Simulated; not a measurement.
# Mg_i (4-fold void) in MgH2 (P4_2/mnm), charge +2

Wanted: the geometry of Mg_i (4-fold void) at charge +2 in MgH2 (P4_2/mnm), and the states that it brings. We take a cell of 72 host atoms with 1 Mg put in.

Calculated with an electronic-structure code; plane-wave PAW DFT, PBEsol and r2SCAN; relaxation and single points of a defect supercell at fixed charge in a uniform background.

## Step 1: The starting structure

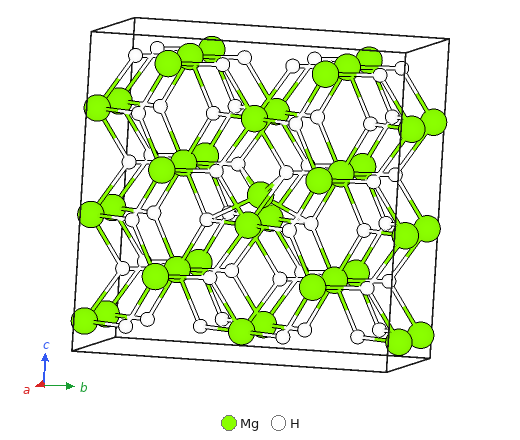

Start, viewed slightly off an axis; magnesium green, hydrogen white. Some periodic images of atoms are drawn too.

The cell holds 73 atoms: 25 Mg and 48 H. Its edges and angles: a = 8.954 Å, b = 8.954 Å, c = 9.023 Å, α = 90.0°, β = 90.0°, γ = 90.0°. It derives from MgH2 (space group P4_2/mnm). Nearest the centre at fractional (0.250, 0.000, 0.750): Mg73 at 0.00 Å, H33 at 1.79 Å, H36 at 1.79 Å, H16 at 1.79 Å, H17 at 1.79 Å, Mg14 at 2.36 Å, Mg31 at 2.36 Å, Mg50 at 2.36 Å. The cell carries charge +2.

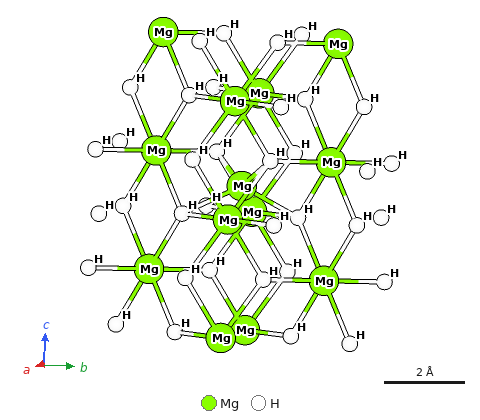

The atoms within 5 Å of the centre. Bonds to atoms that aren't drawn are left out.

Screening for the image-charge correction: ε∞ = (4.16, 4.16, 4.21), ε0 = (11.89, 11.89, 8.50), from a response run on this crystal (DFPT, PBEsol) at that run's own cell.

The cell's shortest repeat is 9.0 Å.

## Step 2: Relaxing the atoms, PBEsol

Each atom starts 0.05 Å or so off its site in a random direction: a symmetric start keeps its symmetry, and would miss off-centre moves and Jahn–Teller distortions. Forces are taken at one point at (¼, ¼, ¼). The cell holds 2 electrons fewer than the neutral one, with a uniform background that keeps it neutral on the whole.

Input file qp2.relax/input.yaml:

```yaml
crystal:
  lattice:
    - [8.95437031, 0.0, 0.0]
    - [0.0, 8.95437031, 0.0]
    - [0.0, 0.0, 9.0232221]
  atoms:
    - { symbol: Mg, position: [0.25, 0.25, 0.16666667] }
    - { symbol: Mg, position: [0.0, 0.0, 0.0] }
    - { symbol: H, position: [0.34777188, 0.34777188, 0.0] }
    - { symbol: H, position: [0.40222812, 0.09777188, 0.16666667] }
    - { symbol: H, position: [0.15222812, 0.15222812, 0.0] }
    - { symbol: H, position: [0.09777188, 0.40222812, 0.16666667] }
    - { symbol: Mg, position: [0.25, 0.25, 0.5] }
    - { symbol: Mg, position: [0.0, 0.0, 0.33333333] }
    - { symbol: H, position: [0.34777188, 0.34777188, 0.33333333] }
    - { symbol: H, position: [0.40222812, 0.09777188, 0.5] }
    - { symbol: H, position: [0.15222812, 0.15222812, 0.33333333] }
    - { symbol: H, position: [0.09777188, 0.40222812, 0.5] }
    - { symbol: Mg, position: [0.25, 0.25, 0.83333333] }
    - { symbol: Mg, position: [0.0, 0.0, 0.66666667] }
    - { symbol: H, position: [0.34777188, 0.34777188, 0.66666667] }
    - { symbol: H, position: [0.40222812, 0.09777188, 0.83333333] }
    - { symbol: H, position: [0.15222812, 0.15222812, 0.66666667] }
    - { symbol: H, position: [0.09777188, 0.40222812, 0.83333333] }
    - { symbol: Mg, position: [0.25, 0.75, 0.16666667] }
    - { symbol: Mg, position: [0.0, 0.5, 0.0] }
    - { symbol: H, position: [0.34777188, 0.84777188, 0.0] }
    - { symbol: H, position: [0.40222812, 0.59777188, 0.16666667] }
    - { symbol: H, position: [0.15222812, 0.65222812, 0.0] }
    - { symbol: H, position: [0.09777188, 0.90222812, 0.16666667] }
    - { symbol: Mg, position: [0.25, 0.75, 0.5] }
    - { symbol: Mg, position: [0.0, 0.5, 0.33333333] }
    - { symbol: H, position: [0.34777188, 0.84777188, 0.33333333] }
    - { symbol: H, position: [0.40222812, 0.59777188, 0.5] }
    - { symbol: H, position: [0.15222812, 0.65222812, 0.33333333] }
    - { symbol: H, position: [0.09777188, 0.90222812, 0.5] }
    - { symbol: Mg, position: [0.25, 0.75, 0.83333333] }
    - { symbol: Mg, position: [0.0, 0.5, 0.66666667] }
    - { symbol: H, position: [0.34777188, 0.84777188, 0.66666667] }
    - { symbol: H, position: [0.40222812, 0.59777188, 0.83333333] }
    - { symbol: H, position: [0.15222812, 0.65222812, 0.66666667] }
    - { symbol: H, position: [0.09777188, 0.90222812, 0.83333333] }
    - { symbol: Mg, position: [0.75, 0.25, 0.16666667] }
    - { symbol: Mg, position: [0.5, 0.0, 0.0] }
    - { symbol: H, position: [0.84777188, 0.34777188, 0.0] }
    - { symbol: H, position: [0.90222812, 0.09777188, 0.16666667] }
    - { symbol: H, position: [0.65222812, 0.15222812, 0.0] }
    - { symbol: H, position: [0.59777188, 0.40222812, 0.16666667] }
    - { symbol: Mg, position: [0.75, 0.25, 0.5] }
    - { symbol: Mg, position: [0.5, 0.0, 0.33333333] }
    - { symbol: H, position: [0.84777188, 0.34777188, 0.33333333] }
    - { symbol: H, position: [0.90222812, 0.09777188, 0.5] }
    - { symbol: H, position: [0.65222812, 0.15222812, 0.33333333] }
    - { symbol: H, position: [0.59777188, 0.40222812, 0.5] }
    - { symbol: Mg, position: [0.75, 0.25, 0.83333333] }
    - { symbol: Mg, position: [0.5, 0.0, 0.66666667] }
    - { symbol: H, position: [0.84777188, 0.34777188, 0.66666667] }
    - { symbol: H, position: [0.90222812, 0.09777188, 0.83333333] }
    - { symbol: H, position: [0.65222812, 0.15222812, 0.66666667] }
    - { symbol: H, position: [0.59777188, 0.40222812, 0.83333333] }
    - { symbol: Mg, position: [0.75, 0.75, 0.16666667] }
    - { symbol: Mg, position: [0.5, 0.5, 0.0] }
    - { symbol: H, position: [0.84777188, 0.84777188, 0.0] }
    - { symbol: H, position: [0.90222812, 0.59777188, 0.16666667] }
    - { symbol: H, position: [0.65222812, 0.65222812, 0.0] }
    - { symbol: H, position: [0.59777188, 0.90222812, 0.16666667] }
    - { symbol: Mg, position: [0.75, 0.75, 0.5] }
    - { symbol: Mg, position: [0.5, 0.5, 0.33333333] }
    - { symbol: H, position: [0.84777188, 0.84777188, 0.33333333] }
    - { symbol: H, position: [0.90222812, 0.59777188, 0.5] }
    - { symbol: H, position: [0.65222812, 0.65222812, 0.33333333] }
    - { symbol: H, position: [0.59777188, 0.90222812, 0.5] }
    - { symbol: Mg, position: [0.75, 0.75, 0.83333333] }
    - { symbol: Mg, position: [0.5, 0.5, 0.66666667] }
    - { symbol: H, position: [0.84777188, 0.84777188, 0.66666667] }
    - { symbol: H, position: [0.90222812, 0.59777188, 0.83333333] }
    - { symbol: H, position: [0.65222812, 0.65222812, 0.66666667] }
    - { symbol: H, position: [0.59777188, 0.90222812, 0.83333333] }
    - { symbol: Mg, position: [0.25, 0.0, 0.75] }
  host:
    repeats: [2, 2, 3]
    atoms:
      - { symbol: Mg, position: [0.5, 0.5, 0.5] }
      - { symbol: Mg, position: [0.0, 0.0, 0.0] }
      - { symbol: H, position: [0.69554375, 0.69554375, 0.0] }
      - { symbol: H, position: [0.80445625, 0.19554375, 0.5] }
      - { symbol: H, position: [0.30445625, 0.30445625, 0.0] }
      - { symbol: H, position: [0.19554375, 0.80445625, 0.5] }
total_charge: 2
basis:
  ecutwfc: 420
  xc_grid: 2
hamiltonian:
  xc: pbesol
kpoints:
  mp_grid: { grid: [1, 1, 1], shift: [0.25, 0.25, 0.25] }
scf:
  occupations: { method: fixed }
  max_iter: 60
output:
  forces: true
  charged_corrections:
    epsilon: [4.16, 4.16, 4.21]
    static_epsilon: [11.89, 11.89, 8.5]
    defect_position: [0.25, 0.0, 0.75]
relax:
  f_tol: 0.02
  max_steps: 80
  random_displacement: { amplitude: 0.05, seed: 7798 }
checkpoint:
  write: "../qp2.relax.run"
  compress: false
  write_wavefunctions: true
  write_every: 100000
```

The run is started by

```
$ dft run input.yaml --threads 4 --pin off --max-ram 7536MiB --backend cpu --events-out ev --progress --plain --runs-dir out
```

Numbers of over 12 decimals in the logs are rounded to 6 here.

Log:

```text
[... repeated set-up lines and file paths are left out, and long positions are rounded to six places ...]
Engine: dft, x86_64-unknown-linux-gnu
Pseudopotentials: kind: paw
Pseudopotential: Mg, paw, valence charge 10, recommended cutoff 420 eV (normal), Mg.paw
Pseudopotential: H, paw, valence charge 1, recommended cutoff 420 eV (normal), H.paw
Functional definition: PBEsol
  exchange = pbesol_x
  correlation = pbesol_c
Crystal: 73 atoms, lattice volume = 723.489 Å³
Basis set: ecut = 420 eV, 14111 PW (Γ), exchange–correlation on 120×120×128 points (8 copies of the dense FFT grid, shifted against one another)
Bands: 221, of which v1, the nominal top of the filled ones, is band 148 counted from 1 (147 counted from 0)
Symmetry: 1 space group operations
k-points: 1
Non-local potential: Mg, projectors of the file, l = 0: 3, l = 1: 2, l = 2: 1
Non-local potential: H, projectors of the file, l = 0: 2, l = 1: 1
PAW form: soft (Blöchl's): semilocal exchange-correlation on the pseudo side does not see the compensation charge
PAW frozen core: Mg, regenerated for the run's functional, and the local potential with it (the file was generated under x = pbe(κ = 0.804, μ = 0.219515), c = pbe(β = 0.066725))
PAW one-centre angular grid: Mg, 110 points (default); XC on 64 Gauss nodes
PAW one-centre angular grid: H, 110 points (default); XC on 64 Gauss nodes
Initial density: superposition of atomic densities (neutral atoms scaled as one to the charged cell's electrons: chi_scale 0, normalization atom), corrected by the library's trained network
Initial wavefunctions: pseudopotential atomic-orbital guess
Functional: x = pbesol(κ = 0.804, μ = 0.123457), c = pbesol(β = 0.046)
SCF iter   1: F=—  HF=-48570.523292 eV  |F-HF|=—  |Δ(HF+E_count)|=         —  Δρ=1.67e-2  dr2=1.61e0  ethr=1.77e-3  ⟨swp⟩=6.0  Hψ=634  notcnv=0  defer=70
preconditioner: auto → Resta (q_TF=auto, 2.351 Å⁻¹)  ε∞=2.6  [insulator: Δε(μ)=2.920 eV  Ē_g=10.540 eV  n_scr=170 (ndim 8)  ℏωp=13.5 eV  f_vac=0.000  ε∞_Penn≈2.6]
SCF iter   2: F=—  HF=-48569.901374 eV  |F-HF|=—  |Δ(HF+E_count)|=   6.22e-1  Δρ=7.43e-3  dr2=3.83e-1  ethr=5.44e-4  ⟨swp⟩=3.0  Hψ=351  notcnv=0  defer=70
SCF iter   3: F=—  HF=-48569.724401 eV  |F-HF|=—  |Δ(HF+E_count)|=   1.77e-1  Δρ=9.98e-4  dr2=8.79e-3  ethr=1.29e-4  ⟨swp⟩=4.0  Hψ=306  notcnv=0  defer=71
SCF iter   4: F=—  HF=-48569.722552 eV  |F-HF|=—  |Δ(HF+E_count)|=   1.85e-3  Δρ=2.50e-4  dr2=3.83e-4  ethr=2.97e-6  ⟨swp⟩=2.0  Hψ=271  notcnv=0  defer=71
SCF iter   5: F=—  HF=-48569.722548 eV  |F-HF|=—  |Δ(HF+E_count)|=   4.73e-6  Δρ=4.36e-5  dr2=1.20e-5  ethr=1.29e-7  ⟨swp⟩=2.0  Hψ=191  notcnv=0  defer=71
SCF iter   6: F=-48569.722550 eV  HF=-48569.722550 eV  |F-HF|=2.46e-7  |Δ(HF+E_count)|=   2.10e-6  Δρ=9.41e-6  dr2=6.97e-7  ethr=3.38e-9  ⟨swp⟩=4.0  Hψ=569  notcnv=0
SCF 1 converged in 6 iterations: F = -48569.722550 eV  dr2 = 6.97e-7
  greatest PAW one-centre occupation: 1.000 electrons in one spin orbital (limit 2), on the Mg atom at site 72 (counted from 0), in its partial waves of l = 1
relax step   1: F+E_penalty+E_count = -48569.72254997 eV  Δ(F+E_penalty+E_count) = +0.000e0 eV  max|allowed force component| = 4.362e0 eV/Å  Δτ_max = 0.0000 Å  (6 SCF iters, dr2 threshold 1.00e-5 eV, accepted)
[... the SCF cycles and remarks between the steps are left out from here to the last step ...]
relax step   2: F+E_penalty+E_count = -48572.68978121 eV  Δ(F+E_penalty+E_count) = -2.967e0 eV  max|allowed force component| = 1.746e0 eV/Å  Δτ_max = 0.1949 Å  (5 SCF iters, dr2 threshold 1.00e-4 eV, accepted)
relax step   3: F+E_penalty+E_count = -48573.68351754 eV  Δ(F+E_penalty+E_count) = -9.937e-1 eV  max|allowed force component| = 4.460e-1 eV/Å  Δτ_max = 0.2000 Å  (5 SCF iters, dr2 threshold 1.00e-4 eV, accepted)
relax step   4: F+E_penalty+E_count = -48573.81543894 eV  Δ(F+E_penalty+E_count) = -1.319e-1 eV  max|allowed force component| = 1.865e-1 eV/Å  Δτ_max = 0.2000 Å  (5 SCF iters, dr2 threshold 1.30e-5 eV, accepted)
relax step   5: F+E_penalty+E_count = -48573.87979003 eV  Δ(F+E_penalty+E_count) = -6.435e-2 eV  max|allowed force component| = 1.589e-1 eV/Å  Δτ_max = 0.2000 Å  (5 SCF iters, dr2 threshold 2.27e-6 eV, accepted)
relax step   6: F+E_penalty+E_count = -48573.94104389 eV  Δ(F+E_penalty+E_count) = -6.125e-2 eV  max|allowed force component| = 5.083e-2 eV/Å  Δτ_max = 0.2000 Å  (5 SCF iters, dr2 threshold 4.41e-6 eV, accepted)
relax step   7: F+E_penalty+E_count = -48573.95618636 eV  Δ(F+E_penalty+E_count) = -1.514e-2 eV  max|allowed force component| = 1.509e-2 eV/Å  Δτ_max = 0.1276 Å  (6 SCF iters, accepted)
relax step   8: F+E_penalty+E_count = -48573.95547468 eV  Δ(F+E_penalty+E_count) = +7.117e-4 eV  max|allowed force component| = 3.002e-2 eV/Å  Δτ_max = 0.0273 Å  (5 SCF iters, rejected (line search))
SCF iter   1: F=—  HF=-48573.957552 eV  |F-HF|=—  |Δ(HF+E_count)|=         —  Δρ=6.97e-4  dr2=3.05e-3  ethr=1.02e-5  ⟨swp⟩=5.0  Hψ=334  notcnv=0  defer=71
SCF iter   2: F=—  HF=-48573.956997 eV  |F-HF|=—  |Δ(HF+E_count)|=   5.55e-4  Δρ=3.74e-4  dr2=8.91e-4  ethr=1.03e-6  ⟨swp⟩=1.0  Hψ=229  notcnv=0  defer=71
SCF iter   3: F=—  HF=-48573.956767 eV  |F-HF|=—  |Δ(HF+E_count)|=   2.29e-4  Δρ=2.19e-5  dr2=3.55e-6  ethr=3.01e-7  ⟨swp⟩=2.0  Hψ=203  notcnv=0  defer=69
SCF iter   4: F=—  HF=-48573.956790 eV  |F-HF|=—  |Δ(HF+E_count)|=   2.22e-5  Δρ=4.55e-6  dr2=1.76e-7  ethr=1.20e-9  ⟨swp⟩=2.0  Hψ=271  notcnv=0  defer=66
SCF iter   5: F=-48573.956790 eV  HF=-48573.956790 eV  |F-HF|=2.47e-10  |Δ(HF+E_count)|=   5.05e-8  Δρ=8.48e-7  dr2=4.80e-9  ethr=3.38e-11  ⟨swp⟩=4.0  Hψ=522  notcnv=0
SCF 9 converged in 5 iterations: F = -48573.956790 eV  dr2 = 4.80e-9
relax step   9: F+E_penalty+E_count = -48573.95678964 eV  Δ(F+E_penalty+E_count) = -6.033e-4 eV  max|allowed force component| = 7.437e-3 eV/Å  Δτ_max = 0.0135 Å  (5 SCF iters, accepted)
NSCF: frozen V_eff on 1 k-points
the band table was solved once a step of the walk had ended and its energy, with any forces and stress, was formed, with the checks that follow a solve (1043 applications of the Hamiltonian). They found nothing against the state; [...]
SCF converged after 5 iterations
Free energy (F): -48573.956790 eV
Harris-Foulkes:  -48573.956790 eV  (|F-HF|=2.47e-10)
Internal energy: -48573.956790 eV  (E = F + TS)
E sigma→0 (E₀):  -48573.956790 eV
Fermi energy:    2.234748 eV
--- Per-component energies (eV) ---
  E_band       = -9241.712095
  E_kinetic    = 2547.891450
  E_local      = -42678.359982  (includes V_loc(G=0)·N_el)
  E_nonlocal   = 2460.153287
  E_hartree    = 15297.557402
  E_xc         = -1137.636617
  E_vxc        = -1478.478732  (∫ρ·V_xc dr)
  E_paw        = -7047.755081  (= ΣΔE_a)
  E_vpaw       = -687.973912  (= ΣTr[D̂ρ^β])
  E_aug_tail   = -0.059219  (compensation charges beyond the density's cutoff)
  E_ewald      = -18017.219587
  E_core_change = 1.471557  (= ΣΔE_core)
  E_smearing   = -0.000000  (= −TS)
  E_closure    = -0.000000  (closes the sum)
  E_deformation_potential = 20.955798  (in the stress; not in F)
  Σ components = -48573.956790   (vs F -48573.956790, Δ=0.00e0)
--- Forces (eV/Å), atoms counted from 1 ---
  atom   1  Mg    -0.00286643    -0.00156368    -0.00019161
  atom   2  Mg     0.00166193    -0.00148717    -0.00005988
  [... 10 atoms left out ...]
  atom  13  Mg    -0.00159234    -0.00118299     0.00546424
  atom  14  Mg     0.00179288     0.00115873    -0.00121054
  [... 1 atom left out ...]
  atom  16  H     -0.00128916    -0.00090924    -0.00326346
  atom  17  H      0.00460814    -0.00052399     0.00331788
  [... 3 atoms left out ...]
  atom  21  H     -0.00174985    -0.00054744    -0.00018075
  [... 9 atoms left out ...]
  atom  31  Mg     0.00039984     0.00062331     0.00533084
  [... 1 atom left out ...]
  atom  33  H     -0.00355600     0.00286328     0.00073121
  [... 2 atoms left out ...]
  atom  36  H     -0.00118998     0.00453856     0.00057693
  [... 13 atoms left out ...]
  atom  50  Mg    -0.00028039    -0.00010090     0.00331682
  [... 22 atoms left out ...]
  atom  73  Mg    -0.00095656    -0.00023103    -0.00003156
  max |Σ_I F_I| component: 1.28e-5 eV/Å
--- Charged-cell corrections in eV (Makov–Payne, q = +2.000 e, ε = [11.890, 11.890, 8.500]) ---
  F (periodic)     = -48573.956790  (uncorrected; the corrections below are reported, never added to it)
  E_corr1          = +0.847023  (monopole, q²α_M/2ε̄L, of the cell on which ε is isotropic)
  F Makov-Payne    = -48573.109767  (F + E_corr1; no measured alignment; for a localised charge, not one spread in a band: unchecked)
  no potential alignment in this run, which stands beside a crystal: run the host's input off dft write-host-input, and read the two finished runs by dft place-levels (neither reads a slab, a wire or a sheet, whose cell leaves a vacuum)
--- Band table (eV) ---
  k-point 0: bands = ["-71.3270", "-71.3259", "-71.1222", "-71.0912", [... 213 left out ...] "13.1469", "13.1880", "13.2192", "13.2903"]
--- Relaxed structure (9 steps of the walk, 8 accepted, 0 SCFs on fresh bases) ---
  F+E_penalty+E_count = -48573.95678964 eV   max|allowed force component| = 7.437e-3 eV/Å
  atoms:
    - { symbol: Mg, position: [0.249158, 0.247594, 0.167958] }
    - { symbol: Mg, position: [0.006352, 0.002335, 0.001741] }
    [... 10 atoms left out ...]
    - { symbol: Mg, position: [0.255713, 0.276639, 0.840887] }
    - { symbol: Mg, position: [-0.054734, 0.019770, 0.667678] }
    [... 1 atom left out ...]
    - { symbol: H, position: [0.393466, 0.087449, 0.809850] }
    - { symbol: H, position: [0.136621, 0.172569, 0.667713] }
    [... 3 atoms left out ...]
    - { symbol: H, position: [0.343098, 0.845800, -0.007738] }
    [... 9 atoms left out ...]
    - { symbol: Mg, position: [0.245470, 0.723709, 0.840715] }
    [... 1 atom left out ...]
    - { symbol: H, position: [0.364417, 0.827622, 0.668191] }
    [... 2 atoms left out ...]
    - { symbol: H, position: [0.107730, 0.912484, 0.809727] }
    [... 13 atoms left out ...]
    - { symbol: Mg, position: [0.555760, -0.019524, 0.667876] }
    [... 22 atoms left out ...]
    - { symbol: Mg, position: [0.250528, 0.000117, 0.668305] }
```

Elapsed: 19 s, on 4 threads of Intel Xeon 6975P-C (Granite Rapids), shared host; peak memory 1.2 GiB.

The steps of the relaxation:

```csv
step,energy less that of the first step (eV),largest force component (eV/Å)
1,0.0000,4.3618
2,-2.9672,1.7463
3,-3.9610,0.4460
4,-4.0929,0.1865
5,-4.1572,0.1589
6,-4.2185,0.0508
7,-4.2336,0.0151
8,-4.2329,0.0300
9,-4.2342,0.0074
```

Relaxation step 8 was tried and not accepted.

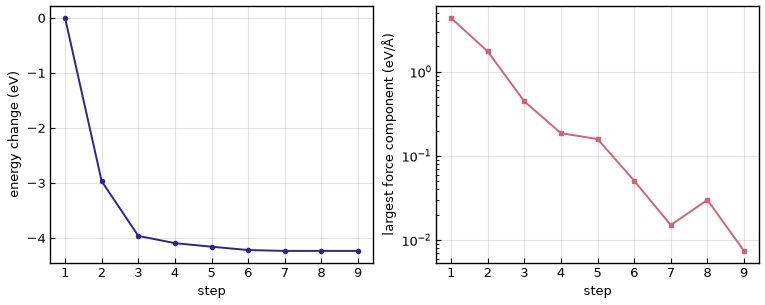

Energy and largest force along the relaxation.

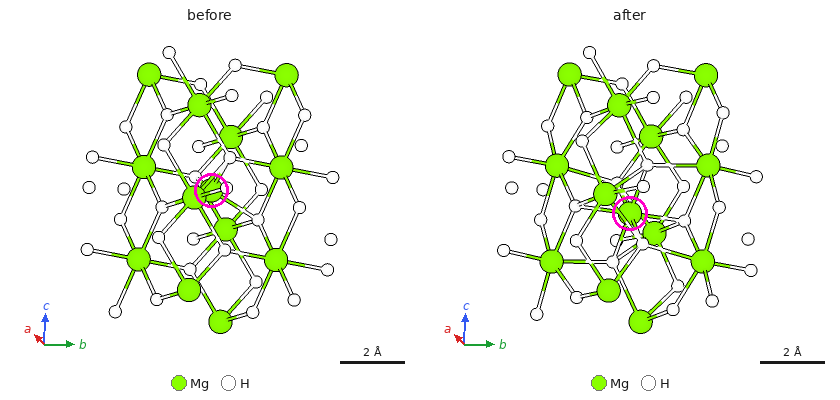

Before and after: the atoms that start within 5 Å of the centre. Mg73, which moves most, is ringed if it is among them. Bonds to atoms that aren't drawn are left out.

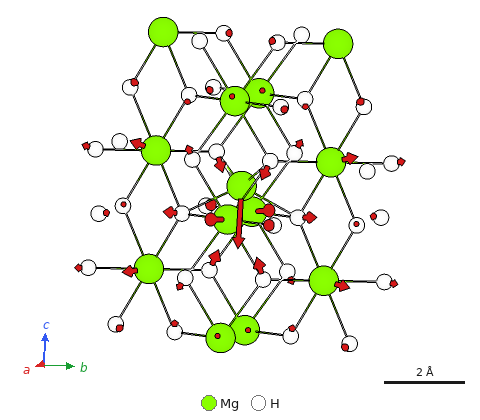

Displacements in the relaxation from the typed sites near the centre, exaggerated, the mean shift taken out; the longest in the cell stands for 0.74 Å. Bonds to atoms that aren't drawn are left out.

The atoms that moved most (Å, from the sites as typed, ahead of the random displacement, the mean shift of all atoms taken out):

```csv
atom,dx,dy,dz,length
Mg73,0.000,0.000,-0.738,0.738
Mg14,-0.495,0.176,0.009,0.525
Mg50,0.495,-0.176,0.010,0.525
H30,0.086,0.099,0.234,0.268
H10,-0.088,-0.097,0.233,0.268
Mg13,0.046,0.237,0.068,0.251
Mg31,-0.045,-0.237,0.066,0.250
H36,0.084,0.091,-0.213,0.247
```

The largest force component ends at 0.0074 eV/Å, within the tolerance of 0.02 eV/Å. The energy fell by 4.23 eV, counted from the randomly displaced start.

Neighbours of Mg73 at the end:

```csv
atom,distance (Å)
H17,1.851
H33,1.851
H36,1.970
H16,1.970
H10,1.971
H30,1.971
Mg50,2.739
Mg14,2.739
```

(Part 1 of 2 ends here.)

[Logs are printed without paths, hosts, clocks, repeated set-up lines and the standing remarks that a program may print on its own settings, such as how far it seeks lower states.]

[Hosts, paths, dates, database ids (printed as entryN), source tags and the programs' standing remarks are cut or masked in the printed files.]

[A defect's name tells the site on which it was built; relaxed atoms can leave that site.]

[For some hosts the program warned that the k-mesh of the response run may be too coarse for force constants and the static dielectric constant; such warnings are not shown here.]
